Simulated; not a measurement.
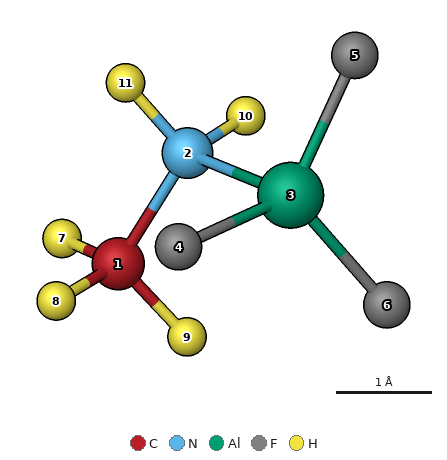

The input geometry (ball-and-stick view, seen at an oblique angle; atoms are numbered from 1 in the order of the input). Sticks mark near contacts. Bond lengths as drawn: Al–F 1.66 Å, Al–N 1.98 Å, C–H 1.09 Å, C–N 1.48 Å and H–N 1.02 Å.

## CH$_{5}$AlF$_{3}$N: molecular dynamics (part 1 of 2)

- system: CH$_{5}$AlF$_{3}$N
- method: RKS r2SCAN-d4/def2-SVP

The geometry comes from this level: PBE0-D4/def2-TZVP. Figures and captions count atoms from 1; the log counts them from 0 in places.

The input
```yaml
crystal:
  periodic: [false, false, false]
  atoms:
    - {symbol: C, position_ang: [-0.016884, -1.100681, 0.845500]}
    - {symbol: N, position_ang: [0.633127, -0.270144, -0.188982]}
    - {symbol: Al, position_ang: [-0.451842, 1.307510, -0.706057]}
    - {symbol: F, position_ang: [-1.826442, 0.564361, -1.261876]}
    - {symbol: F, position_ang: [0.525883, 2.012281, -1.842875]}
    - {symbol: F, position_ang: [-0.577840, 2.084127, 0.753994]}
    - {symbol: H, position_ang: [0.595363, -1.962206, 1.114938]}
    - {symbol: H, position_ang: [-0.979254, -1.438035, 0.463929]}
    - {symbol: H, position_ang: [-0.191357, -0.483467, 1.725353]}
    - {symbol: H, position_ang: [1.539473, 0.053496, 0.138163]}
    - {symbol: H, position_ang: [0.815172, -0.824243, -1.021488]}
basis:
  gaussian: {orbitals: def2-SVP}
hamiltonian: {xc: {name: r2SCAN}, dispersion: d4}
md: {timestep: 1 fs, n_steps: 20, ensemble: nvt_langevin, temperature: 700, initial_velocities: maxwell_boltzmann, friction: 0.01, seed: 25}
```

Machine: 4 threads of Arm Neoverse V1, 23 GiB of memory available, shared host.

Run as:
```bash
dft run in.yaml --threads 4 --pin off --events-out ev --progress --plain --max-ram 10444MiB
```

Log
```
Functional definition: r2SCAN
  name "r2SCAN"
  cite "Furness, Kaplan, Ning, Perdew & Sun, J. Phys. Chem. Lett. 11, 8208 (2020) doi:10.1021/acs.jpclett.0c02405"
  cite "Furness, Kaplan, Ning, Perdew & Sun, J. Phys. Chem. Lett. 11, 9248 (2020) doi:10.1021/acs.jpclett.0c03077"
  parent r2scan
  parameter k0 = 0.174
  parameter k1 = 0.065
  parameter a1 = 4.9479
  exchange = r2scan_x(k0 = k0, k1 = k1, a1 = a1)
  correlation = r2scan_c
1257 factors; their error is unknown
mean field evaluation 1: about -17338.0310 eV, gradient 7.4e1 eV
mean field evaluation 2: about -17326.5361 eV, gradient 1.1e2 eV
mean field evaluation 4: about -17347.5633 eV, gradient 3.3e0 eV
mean field evaluation 8: about -17347.5982 eV, gradient 3.5e-2 eV
mean field evaluation 16: about -17347.5244 eV, gradient 2.2e-5 eV
mean field -17347.52435411 eV, -637.5097614392 hartree, gradient 2.2e-5 eV, S^2 0.000000; 0 other end points of the search recorded, 0 dependent functions left out
the calculation of the forces begins
reference -17347.52436733 eV, -637.5097619251 hartree; 29, 29 occupied and 84, 84 virtual orbitals, 1257 factors
md step     0: t =     0.00 fs  T =   636.4 K  F+E_penalty+E_count = -17347.57438560 eV  E_kin = 0.904820 eV  (26 SCF iters)
these checks for a lower state are left out or cut short: starts, cluster_reference, orbital_swaps, neighbouring_geometries, increment
1257 factors; their error is unknown
mean field -17347.44815030 eV, -637.5069610007 hartree, gradient 9.7e-6 eV, S^2 0.000000; 0 other end points of the search recorded, 0 dependent functions left out
[... from here on the field's lines of each further geometry are left out, up to the last ...]
md step     1: t =     1.00 fs  T =   655.2 K  F+E_penalty+E_count = -17347.49813453 eV  E_kin = 0.931557 eV  (30 SCF iters, 3 dispersion substeps)
md step     2: t =     2.00 fs  T =   576.0 K  F+E_penalty+E_count = -17347.32588577 eV  E_kin = 0.819026 eV  (30 SCF iters, 3 dispersion substeps)
md step     3: t =     3.00 fs  T =   484.7 K  F+E_penalty+E_count = -17347.25555830 eV  E_kin = 0.689157 eV  (30 SCF iters, 3 dispersion substeps)
md step     4: t =     4.00 fs  T =   543.8 K  F+E_penalty+E_count = -17347.29965062 eV  E_kin = 0.773143 eV  (30 SCF iters, 3 dispersion substeps)
md step     5: t =     5.00 fs  T =   604.9 K  F+E_penalty+E_count = -17347.31412871 eV  E_kin = 0.860043 eV  (29 SCF iters, 3 dispersion substeps)
md step     6: t =     6.00 fs  T =   567.7 K  F+E_penalty+E_count = -17347.19809583 eV  E_kin = 0.807135 eV  (29 SCF iters, 3 dispersion substeps)
md step     7: t =     7.00 fs  T =   491.4 K  F+E_penalty+E_count = -17347.02907504 eV  E_kin = 0.698704 eV  (29 SCF iters, 3 dispersion substeps)
md step     8: t =     8.00 fs  T =   505.2 K  F+E_penalty+E_count = -17347.02873909 eV  E_kin = 0.718380 eV  (30 SCF iters, 3 dispersion substeps)
md step     9: t =     9.00 fs  T =   578.3 K  F+E_penalty+E_count = -17347.15730504 eV  E_kin = 0.822213 eV  (31 SCF iters, 3 dispersion substeps)
md step    10: t =    10.00 fs  T =   639.9 K  F+E_penalty+E_count = -17347.22776015 eV  E_kin = 0.909906 eV  (30 SCF iters, 3 dispersion substeps)
md step    11: t =    11.00 fs  T =   590.4 K  F+E_penalty+E_count = -17347.15424181 eV  E_kin = 0.839478 eV  (31 SCF iters, 3 dispersion substeps)
md step    12: t =    12.00 fs  T =   536.5 K  F+E_penalty+E_count = -17347.03130015 eV  E_kin = 0.762763 eV  (30 SCF iters, 3 dispersion substeps)
md step    13: t =    13.00 fs  T =   573.5 K  F+E_penalty+E_count = -17347.05686456 eV  E_kin = 0.815453 eV  (30 SCF iters, 3 dispersion substeps)
md step    14: t =    14.00 fs  T =   687.4 K  F+E_penalty+E_count = -17347.20227195 eV  E_kin = 0.977442 eV  (30 SCF iters, 3 dispersion substeps)
md step    15: t =    15.00 fs  T =   705.5 K  F+E_penalty+E_count = -17347.24490025 eV  E_kin = 1.003081 eV  (30 SCF iters, 3 dispersion substeps)
md step    16: t =    16.00 fs  T =   616.4 K  F+E_penalty+E_count = -17347.13166698 eV  E_kin = 0.876384 eV  (30 SCF iters, 3 dispersion substeps)
md step    17: t =    17.00 fs  T =   586.9 K  F+E_penalty+E_count = -17347.05677051 eV  E_kin = 0.834536 eV  (28 SCF iters, 3 dispersion substeps)
md step    18: t =    18.00 fs  T =   562.6 K  F+E_penalty+E_count = -17347.05871796 eV  E_kin = 0.799950 eV  (31 SCF iters, 3 dispersion substeps)
md step    19: t =    19.00 fs  T =   571.3 K  F+E_penalty+E_count = -17347.01778409 eV  E_kin = 0.812268 eV  (30 SCF iters, 3 dispersion substeps)
the calculation of the forces begins
reference -17346.92201195 eV, -637.4876257729 hartree; 29, 29 occupied and 84, 84 virtual orbitals, 1257 factors
1257 factors; their error is unknown
mean field evaluation 192: about -17346.9220 eV, gradient 1.2e-4 eV
mean field -17346.92199869 eV, -637.4876252857 hartree, gradient 1.9e-5 eV, S^2 0.000000; 1 other end points of the search recorded, 0 dependent functions left out
the calculation of the forces begins
reference -17346.92201195 eV, -637.4876257729 hartree; 29, 29 occupied and 84, 84 virtual orbitals, 1257 factors
md step    20: t =    20.00 fs  T =   553.7 K  F+E_penalty+E_count = -17346.97091406 eV  E_kin = 0.787246 eV  (28 SCF iters, 3 dispersion substeps)
```

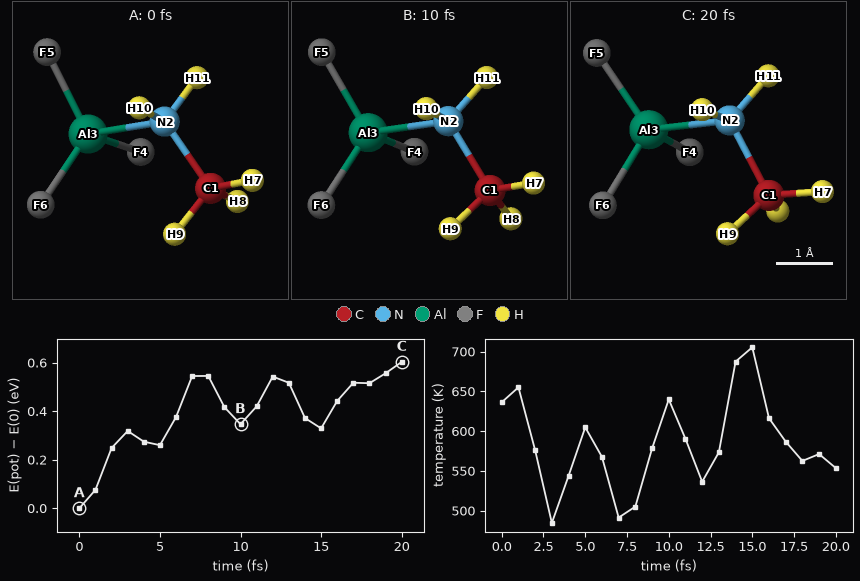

Frames of the molecular dynamics (ball-and-stick, seen at a tilt) above the curves, on which the letters mark them. The trajectory kept here has 21 frames over 20 fs. The temperature starts at 636 K, ranges from 485 to 705 K and averages 602 K over the second half. The potential energy ends 0.603 eV above its first value. After an unweighted best fit of the last frame on the first, the root-mean-square displacement is 0.22 Å.

```
Total energy: -17346.97092732 eV, -637.4894233797 hartree
Atom 0 at    -0.086455    -1.102025     1.102671 Å, force     0.635068     1.930665    -1.002077 eV/Å
Atom 1 at     0.664152    -0.455158    -0.082000 Å, force    -1.086217    -1.251876    -1.018257 eV/Å
Atom 2 at    -0.367229     1.218694    -0.767950 Å, force    -0.921157     0.600724    -0.131496 eV/Å
Atom 3 at    -1.877025     0.732605    -1.343751 Å, force     0.568602    -0.528773     0.074797 eV/Å
Atom 4 at     0.490876     2.081351    -1.929935 Å, force     0.236064    -0.612451     0.397249 eV/Å
Atom 5 at    -0.646873     2.046759     0.666475 Å, force     0.528056    -0.331906     0.149799 eV/Å
Atom 6 at     0.171628    -2.132100     1.289490 Å, force     0.708161    -0.474237     0.287965 eV/Å
Atom 7 at    -1.075252    -1.091662     0.720157 Å, force    -1.674035    -0.098147     0.078525 eV/Å
Atom 8 at    -0.009646    -0.390507     1.970206 Å, force    -0.012505    -0.779442    -0.641346 eV/Å
Atom 9 at     1.526938    -0.104393     0.288995 Å, force     1.199287     0.057373    -0.141281 eV/Å
Atom 10 at     0.847526    -1.158950    -0.896776 Å, force    -0.181324     1.488068     1.946122 eV/Å
Dipole moment:     0.863510    -1.383332     0.552789 e Å
```

Trajectory as extended XYZ (Å, eV, eV/Å), 21 frames, from step=0 to step=20
```
11
Properties=species:S:1:pos:R:3:forces:R:3 step=0 time_fs=0.0 energy=-17347.57439 temperature=636.4
C    -0.0169   -1.1007    0.8455    0.1084   0.0623  -0.1140
N     0.6331   -0.2701   -0.1890   -0.2655   0.0277   0.1445
Al   -0.4518    1.3075   -0.7061    0.0237  -0.0049  -0.0109
F    -1.8264    0.5644   -1.2619   -0.3155  -0.2136  -0.1045
F     0.5259    2.0123   -1.8429    0.2352   0.1587  -0.2653
F    -0.5778    2.0841    0.7540   -0.0229   0.1423   0.3680
H     0.5954   -1.9622    1.1149    0.1630  -0.2614   0.0959
H    -0.9793   -1.4380    0.4639   -0.2920  -0.0612  -0.1302
H    -0.1914   -0.4835    1.7254   -0.0640   0.2155   0.2354
H     1.5395    0.0535    0.1382    0.3264   0.1026   0.0692
H     0.8152   -0.8242   -1.0215    0.1032  -0.1679  -0.2882
11
Properties=species:S:1:pos:R:3:forces:R:3 step=1 time_fs=1.0 energy=-17347.49814 temperature=655.2
C    -0.0220   -1.0992    0.8515   -0.2121  -1.3889  -1.1131
N     0.6350   -0.2788   -0.1792   -0.2261  -0.8493  -1.3699
Al   -0.4496    1.3046   -0.7067    0.3182   0.0918  -0.0874
F    -1.8217    0.5764   -1.2635   -0.5288  -0.3509  -0.1853
F     0.5233    2.0167   -1.8474    0.2034   0.1092  -0.1911
F    -0.5810    2.0831    0.7492   -0.0059   0.1571   0.4466
H     0.6090   -1.9645    1.1253   -0.2208   0.0419  -0.0266
H    -1.0295   -1.4487    0.4976    0.7789   0.3313   0.1189
H    -0.1522   -0.4844    1.6966   -0.3556   0.9662   1.4472
H     1.5449    0.0236    0.1457    0.4655   0.2035   0.1876
H     0.8354   -0.8708   -1.0254   -0.2167   0.6880   0.7731
11
Properties=species:S:1:pos:R:3:forces:R:3 step=2 time_fs=2.0 energy=-17347.32589 temperature=576.0
C    -0.0274   -1.0975    0.8566   -0.3454  -2.4358  -1.5755
N     0.6378   -0.2887   -0.1695   -0.0966  -1.3889  -2.4634
Al   -0.4477    1.3021   -0.7074    0.6341   0.1823  -0.1767
F    -1.8170    0.5879   -1.2653   -0.7428  -0.4845  -0.2669
F     0.5214    2.0214   -1.8521    0.1584   0.0484  -0.1008
F    -0.5834    2.0820    0.7446    0.0094   0.1771   0.5287
H     0.6219   -1.9640    1.1379   -0.5590   0.2574  -0.1378
H    -1.0728   -1.4553    0.5335    1.5147   0.6105   0.2160
H    -0.1108   -0.4790    1.6788   -0.5437   1.4992   2.2947
H     1.5550   -0.0031    0.1491    0.4469   0.2429   0.2804
H     0.8555   -0.9145   -1.0234   -0.4759   1.2914   1.4012
11
Properties=species:S:1:pos:R:3:forces:R:3 step=3 time_fs=3.0 energy=-17347.25556 temperature=484.7
C    -0.0329   -1.0972    0.8603   -0.3221  -2.3343  -0.8563
N     0.6418   -0.3001   -0.1614    0.1300  -1.4204  -2.8557
Al   -0.4456    1.2998   -0.7086    0.8909   0.2406  -0.2452
F    -1.8141    0.5987   -1.2671   -0.9055  -0.5931  -0.3300
F     0.5192    2.0261   -1.8568    0.1262  -0.0047  -0.0280
F    -0.5852    2.0804    0.7400    0.0245   0.1981   0.6030
H     0.6275   -1.9602    1.1478   -0.7378   0.2759  -0.1928
H    -1.0996   -1.4522    0.5726    1.7730   0.7148   0.1482
H    -0.0717   -0.4636    1.6850   -0.5846   1.2391   2.0277
H     1.5691   -0.0270    0.1553    0.1968   0.2170   0.2836
H     0.8713   -0.9446   -1.0071   -0.5914   1.4671   1.4455
11
Properties=species:S:1:pos:R:3:forces:R:3 step=4 time_fs=4.0 energy=-17347.29965 temperature=543.8
C    -0.0387   -1.0992    0.8635    0.0178  -1.3566   0.6157
N     0.6464   -0.3129   -0.1558    0.3249  -0.9871  -2.5323
Al   -0.4432    1.2973   -0.7104    1.1014   0.2972  -0.2789
F    -1.8129    0.6097   -1.2690   -1.0327  -0.6871  -0.3809
F     0.5167    2.0304   -1.8618    0.1032  -0.0538   0.0326
F    -0.5870    2.0788    0.7355    0.0424   0.2086   0.6535
H     0.6261   -1.9576    1.1528   -0.7964   0.1907  -0.1829
H    -1.1072   -1.4413    0.6120    1.5704   0.6591  -0.0317
H    -0.0388   -0.4395    1.7107   -0.6064   0.3733   0.9588
H     1.5848   -0.0499    0.1649   -0.1851   0.1684   0.2193
H     0.8797   -0.9593   -0.9752   -0.5395   1.1873   0.9269
11
Properties=species:S:1:pos:R:3:forces:R:3 step=5 time_fs=5.0 energy=-17347.31413 temperature=604.9
C    -0.0444   -1.1035    0.8677    0.6186  -0.0555   2.0466
N     0.6527   -0.3276   -0.1520    0.1332  -0.0935  -1.5610
Al   -0.4407    1.2939   -0.7131    1.2721   0.3737  -0.2334
F    -1.8128    0.6203   -1.2710   -1.1383  -0.7711  -0.4255
F     0.5143    2.0344   -1.8667    0.0900  -0.0987   0.0812
F    -0.5898    2.0778    0.7319    0.0696   0.1807   0.6353
H     0.6180   -1.9532    1.1550   -0.7063  -0.0489  -0.0984
H    -1.1029   -1.4269    0.6523    1.0329   0.5035  -0.2740
H    -0.0115   -0.4134    1.7460   -0.6679  -0.5381  -0.1899
H     1.5967   -0.0720    0.1724   -0.3913   0.1813   0.2281
H     0.8846   -0.9620   -0.9307   -0.3125   0.3667  -0.2091
11
Properties=species:S:1:pos:R:3:forces:R:3 step=6 time_fs=6.0 energy=-17347.19810 temperature=567.7
C    -0.0494   -1.1083    0.8732    1.3795   1.2647   3.0496
N     0.6596   -0.3427   -0.1488   -0.4643   1.2196  -0.0516
Al   -0.4380    1.2903   -0.7163    1.3863   0.4421  -0.1886
F    -1.8139    0.6301   -1.2734   -1.1995  -0.8302  -0.4534
F     0.5120    2.0389   -1.8716    0.0750  -0.1467   0.1325
F    -0.5934    2.0771    0.7285    0.1015   0.1372   0.5930
H     0.6008   -1.9473    1.1554   -0.4293  -0.4659   0.0573
H    -1.0900   -1.4081    0.6938    0.1532   0.2646  -0.5613
H     0.0101   -0.3921    1.7807   -0.7261  -1.1833  -1.0160
H     1.6017   -0.0905    0.1794   -0.3752   0.2494   0.3099
H     0.8893   -0.9613   -0.8809    0.0990  -0.9513  -1.8713
```

Cost: the run behind this (11 atoms in its input) took 48 s of wall time on 4 threads of Arm Neoverse V1. The machine was shared with other jobs. The program was a development build.
